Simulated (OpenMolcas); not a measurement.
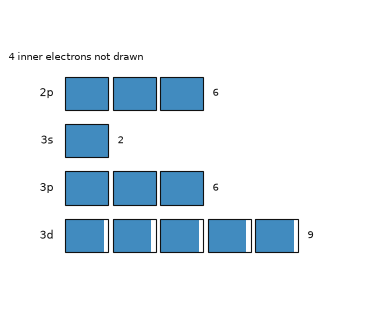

The outer shells of the leading configuration of the lowest level: a box for each of the 2l + 1 orbitals, shaded by the share of the shell that is filled, with the electron count at the right.

Run report: Cu²⁺, multiconfigurational calculation

Cu²⁺, among 3 point charges of −1.62 e at 2.11 Å, trigonal planar (D3h), whose field is part of the energies. Computed at this level: state-averaged SS-CASPT2, IPEA shift 0.25, imaginary shift 0.1 hartree, closed shells 3s 3p correlated, active space 9 electrons in the shell 3d, basis ANO-RCC-VDZP, DKH2 scalar Hamiltonian, spin-orbit coupling by RASSI with atomic mean-field integrals (OpenMolcas).

## Results in brief

- outcome: converged
- energy of the lowest spin-free term: −1655.19197 hartree
- energy of the lowest spin-orbit level: −1655.19589 hartree
- CASPT2 correlation energy: −0.5273 hartree
- largest spread among components of a term: 51.8 cm⁻¹
- lowest reference weight: 0.931
- hardware: 1 thread of Arm Neoverse V2, 24 GiB of memory available, shared host
- wall time: 0.52 s

## Notes

The components of ²E, which symmetry makes degenerate, are split by 52 cm⁻¹ in CASPT2. This is an artefact; the levels of such states rest on averages and are uncertain by about as much. Caveats: point charges lack covalency, field too small at true ligand charges.

## Input file
```
&GATEWAY
Coord
1

Cu 0.0 0.0 0.0
Basis=ANO-RCC-VDZP
Group=NoSym
NoMove
AngMom=0.0 0.0 0.0
AMFI
XField
3 Angstrom 0
2.110000 0.000000 0.000000 -1.620000
-1.055000 1.827314 0.000000 -1.620000
-1.055000 -1.827314 0.000000 -1.620000
&SEWARD
&RASSCF
FileOrb=start.orb
Symmetry=1
Spin=2
nActEl=9 0 0
Inactive=9
Ras2=5
CIRoot=5 5 1
SDav=5
CIMx=300
Iter=120 100
PrWF=0.3
OrbListing=Nothing
MaxOrb=0
>>> COPY $Project.JobIph JOB001
&RASSI
NrOfJobIphs=1 5
1 2 3 4 5
IphNames
JOB001
EJob
SpinOrbit
DIPRint=1.0
SOCoupling=1000.0
Subsets=2
Property=9
'ANGMOM' 1 'ANGMOM' 2 'ANGMOM' 3 'MLTPL  1' 1 'MLTPL  1' 2 'MLTPL  1' 3
'AMFI' 1 'AMFI' 2 'AMFI' 3
SOProperty=3
'ANGMOM' 1 'ANGMOM' 2 'ANGMOM' 3
>>> COPY JOB001 $Project.JobIph
&CASPT2
Multistate=5 1 2 3 4 5
NoMult
Frozen=5
IPEA=0.25
Imaginary=0.1
MaxIter=60
WThr=0.0 0.3 0.05
PrWF=0.5
NoMix
```

The file start.orb holds starting orbitals from an earlier step. A driver script formed the levels outside the program, from RASSI's spin-orbit matrix and the CASPT2 energies (for multi-state variants, the effective Hamiltonian), averaged over the components of each term or state. The log and the time are those of the CASPT2 step.

Command:
```bash
OMP_NUM_THREADS=1 MOLCAS_MEM=1689 MOLCAS_PROJECT=a pymolcas a.inp > a.log  # once for each step of the input, in one work folder
```

## The program's output (extracts)
```
--- CASPT2 ---
Orbital specifications:
      -----------------------

      Symmetry species                           1
                                                 a
      Frozen orbitals                            5
      Inactive orbitals                          4
      Active orbitals                            5
      Secondary orbitals                        20
      Deleted orbitals                           0
      Number of basis functions                 34
Type of calculation                        SS-CASPT2
      Fock operator                              state-specific
      IPEA shift                                 0.25
      Real shift                                 0.00
      Imaginary shift                            0.10
      The input orbitals will be transformed to quasi-canonical
Reference energy:       -1654.6646655013
      E2 (Non-variational):      -0.5272942088
      Shift correction:          -0.0001236368
      E2 (Variational):          -0.5274178456
      Total energy:           -1655.1920833468
      Residual norm:              0.0000009238
      Reference weight:           0.93147
      Contributions to the CASPT2 correlation energy
      Active & Virtual Only:         -0.3028402810
      One Inactive Excited:          -0.1750602964
      Two Inactive Excited:          -0.0493936315
Reference energy:       -1654.6646654993
      E2 (Non-variational):      -0.5270582083
      Shift correction:          -0.0001234370
      E2 (Variational):          -0.5271816452
      Total energy:           -1655.1918471446
      Residual norm:              0.0000009091
      Reference weight:           0.93153
      Contributions to the CASPT2 correlation energy
      Active & Virtual Only:         -0.3027869821
      One Inactive Excited:          -0.1748967018
      Two Inactive Excited:          -0.0493745244
::    CASPT2 Root  1     Total energy:  -1655.19208335
::    CASPT2 Root  2     Total energy:  -1655.19184714
::    CASPT2 Root  3     Total energy:  -1655.16849679
::    CASPT2 Root  4     Total energy:  -1655.16849675
::    CASPT2 Root  5     Total energy:  -1655.16173470
```

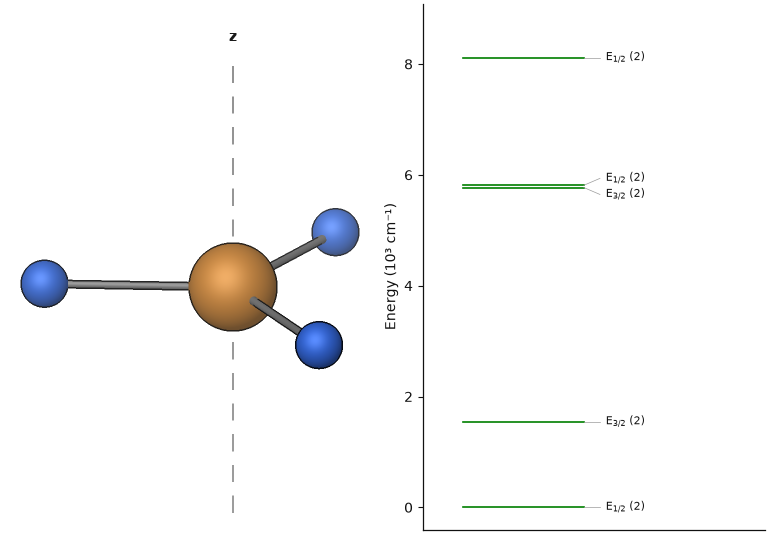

Cu²⁺ (3d⁹) among 3 point charges of −1.62 e at 2.11 Å, arranged as: trigonal planar (D3h), with its levels. Labels give the representation in O, Td, D4 or D3 as the site allows (double group for half-integer spin) where it could be assigned and, in brackets, the degeneracy; spin-free states, where drawn, share the zero of the spin-orbit levels. The ground level is E₁/₂, a Kramers doublet, 100 % from states of spin multiplicity 2. Its principal g values are 0.00, 0.00 and 6.00, easy-axis. The next level lies at 1,540 cm⁻¹ (E₃/₂).
